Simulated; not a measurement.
# AlZnBSiNH₅ (charge +1): single-point calculation

- system: AlZnBSiNH₅, charge +1, multiplicity 2
- method: ROKS revPBE0/aug-cc-pVDZ

The geometry comes from this level: PBE0-D4/def2-TZVP.

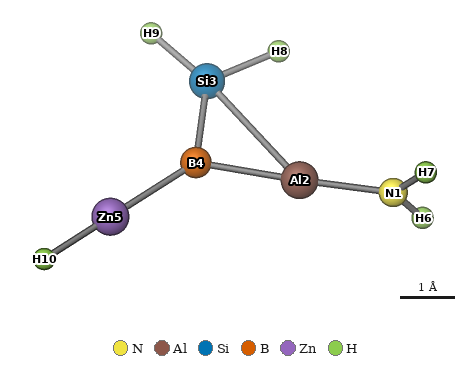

The structure as given in the input (ball-and-stick view, seen at a tilt; atoms are numbered from 1 in the order of the input). Sticks mark near contacts.

## Input
```yaml
crystal:
  periodic: [false, false, false]
  atoms:
    - {symbol: N, position_ang: [-2.579875, 0.858734, -0.018315]}
    - {symbol: Al, position_ang: [-0.869585, 0.480621, -0.193059]}
    - {symbol: Si, position_ang: [0.926593, -1.230314, 1.055432]}
    - {symbol: B, position_ang: [1.028231, -0.002590, -0.321733]}
    - {symbol: Zn, position_ang: [2.491239, 0.568172, -1.566124]}
    - {symbol: H, position_ang: [-3.332489, 0.339331, -0.442351]}
    - {symbol: H, position_ang: [-2.953302, 1.586898, 0.570269]}
    - {symbol: H, position_ang: [-0.323606, -1.496292, 1.841187]}
    - {symbol: H, position_ang: [1.988703, -2.119819, 1.610012]}
    - {symbol: H, position_ang: [3.624082, 1.015249, -2.535319]}
basis:
  gaussian: {orbitals: aug-cc-pVDZ, fitting: {mean_field: def2-universal-jkfit}}
total_charge: 1
magnetization: {spin_polarized: false, initial_magnetization: 1}
hamiltonian: {xc: {name: revPBE0}}
```

Launch command:
```bash
dft run in.yaml --threads 4 --pin off --events-out ev --progress --plain --max-ram 10444MiB
```

## What the program printed
```
Functional definition: revPBE0
  name "revPBE0"
  cite "Zhang & Yang, Phys. Rev. Lett. 80, 890 (1998) doi:10.1103/PhysRevLett.80.890"
  cite "Adamo & Barone, J. Chem. Phys. 110, 6158 (1999) doi:10.1063/1.478522"
  cite "Perdew, Burke & Ernzerhof, Phys. Rev. Lett. 77, 3865 (1996) doi:10.1103/PhysRevLett.77.3865"
  parameter a = 0.25
  parameter kappa = 1.245
  parameter beta = 0.06672455060314922
  exchange = (1 - a)*pbe_x(kappa = kappa, mu = beta*pi^2/3) + a*exact_x
  correlation = pbe_c(beta = beta)
762 factors; integrals over basis functions are off by at most 3.5e-1 eV
mean field evaluation 1: about -65099.6486 eV, gradient 1.0e2 eV
mean field evaluation 2: about -65099.6483 eV, gradient 1.0e2 eV
mean field evaluation 4: about -65111.6523 eV, gradient 5.3e1 eV
mean field evaluation 8: about -65127.1750 eV, gradient 8.3e0 eV
mean field evaluation 16: about -65127.3285 eV, gradient 2.6e-3 eV
mean field evaluation 32: about -64858.0368 eV, gradient 3.0e2 eV
mean field evaluation 64: about -65121.3635 eV, gradient 1.1e1 eV
mean field -65127.32849789 eV, -2393.3851774085 hartree, gradient 1.3e-5 eV, S^2 0.750000; 6 other end points of the search recorded, 0 dependent functions left out
reference -65127.32856996 eV, -2393.3851800573 hartree; 37, 36 occupied and 167, 168 virtual orbitals, 762 factors
Total energy: -65127.32856996 eV, -2393.3851800573 hartree
```

## Key numbers

```csv
quantity,value
outcome,converged
total energy,−65127.3286 eV
⟨S²⟩,0.750
SCF solution under orbital rotations,stable
hardware,"4 threads of Intel Xeon @ 2.50GHz, 15 GiB of memory available, shared host"
wall time,21 s (CPU time 79 s)
peak memory,0.86 GiB
```
